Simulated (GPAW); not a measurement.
System: CuAu, space group P4/mmm (No. 123).

Structure:
```xyz
2
Lattice="2.8107 0.0000 0.0000 0.0000 2.8107 0.0000 0.0000 0.0000 3.6850" Properties=species:S:1:pos:R:3 pbc="T T T"
Au    0.0000    0.0000    0.0000
Cu    1.4054    1.4054    1.8425
```

Method: PAW DFT in plane waves, on a grid or in atomic orbitals, no spin polarisation; energies at scaled volumes of the given cell, shape and fractions fixed, counted from the fit's minimum, third-order Birch-Murnaghan fit (GPAW 26.7.0). Level: r2SCAN.

- k mesh: 9×9×7
- occupations: Fermi–Dirac
- smearing width: 0.05 eV
- potentials: GPAW PAW data sets (gpaw data 1.2.1)
- wave cutoff: 600 eV
- program settings: basis pw

What does the calculation give for the energy and pressure against volume? The volume takes the values 13.68, 13.97, 14.27, 14.56, 14.85, 15.14, 15.43 Å³/atom.

A third-order Birch–Murnaghan fit gives V0 = 14.76 Å³/atom, B0 = 157 GPa and B′ = 5.8. The energy is 45.69 meV/atom at volume 13.68 Å³/atom and 13.57 meV/atom at 15.43 Å³/atom; the lowest computed point is at volume 14.85 Å³/atom (0.32 meV/atom), in a single well. The pressure falls from 14.67 GPa at volume 13.68 Å³/atom to −6.34 GPa at 15.43 Å³/atom, and changes sign near 14.75 Å³/atom.

```
volume (Å³/atom)  energy (meV/atom)  pressure (GPa)
           13.68              45.69           14.67
           13.97              23.15            9.92
           14.27               8.72            5.75
           14.56               1.41            2.09
           14.85               0.32           -1.10
           15.14               4.46           -3.89
           15.43              13.57           -6.34
```

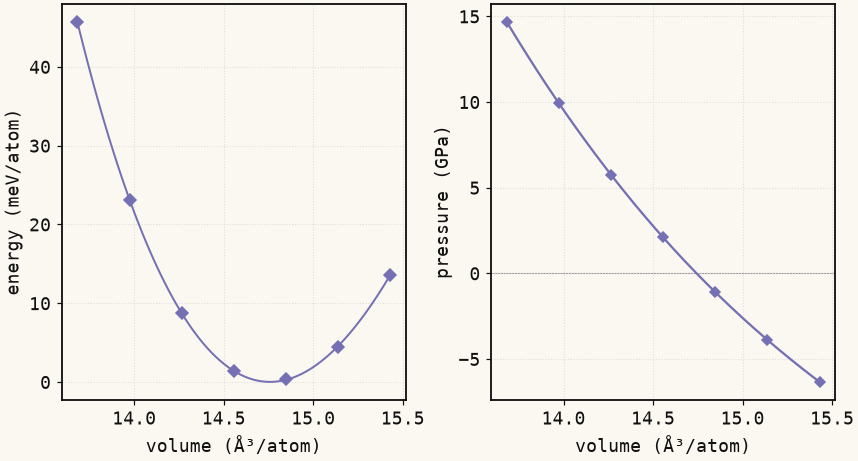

Keep in mind: the fit and the printed pressures don't fully agree, or the minimum lies near the end of the range; spin-orbit coupling left out, heavy elements; shape and atomic fractions are frozen while scaling, which makes layered, chain and framework solids too stiff.

Cost: the r2SCAN equation of state behind this (2 atoms in its input) took 2.2 min on 4 MPI ranks of Arm Neoverse V2. The host was shared with other jobs, which can slow a run.
